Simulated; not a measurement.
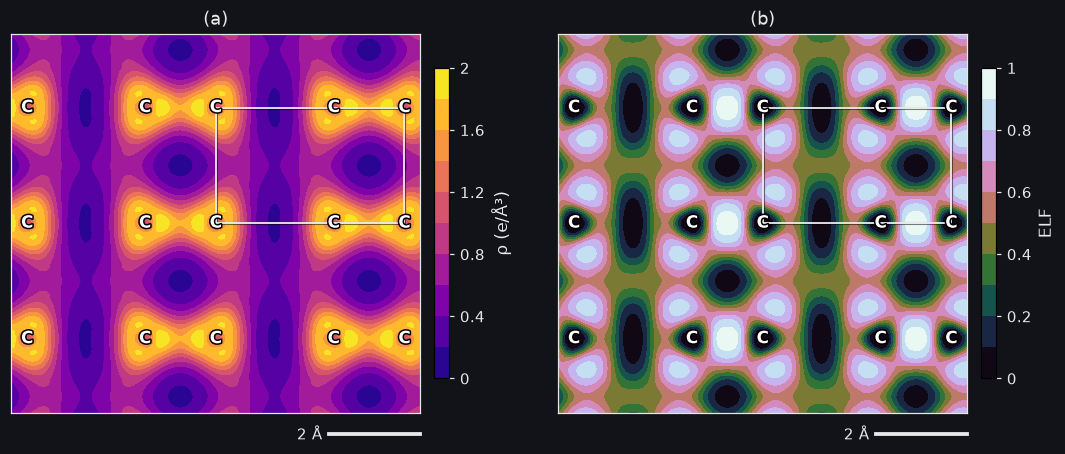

C. (a) valence pseudo-density; (b) ELF on the (11̄0) plane of the conventional cell.

Space group P6₃/mmc; computed pressure about −11 GPa in this cell.

Computed with Kohn-Sham DFT of a periodic cell, LDA, SSSP efficiency PAW.

The density is the valence pseudo-density of a PAW calculation; it isn't the true density close to the nuclei.

```
CELL_PARAMETERS angstrom
2.52210 0.00000 0.00000
-1.26105 2.18420 0.00000
0.00000 0.00000 4.11860
ATOMIC_POSITIONS crystal
C 0.66667 0.33333 0.93750
C 0.33333 0.66667 0.43750
C 0.66667 0.33333 0.56250
C 0.33333 0.66667 0.06250
```

What do the fields say about this system?

Answer. Atoms in the plane: C. Atoms just off the plane (C, 0.7 Å away) can leave unmarked features too. C–C (1.54 Å): ρ is about 1.6 e/Å³ halfway; the ELF peaks at about 0.95 between the atoms, as expected for a covalent bond. Between the atoms the lowest density in this plane is 0.15 e/Å³.

The LDA band structure behind this (4 atoms in its input) needed 2.8 s (wall time) on 2 threads of Intel Xeon Platinum 8488C (Sapphire Rapids). The host was shared with other jobs. The program was a development build.
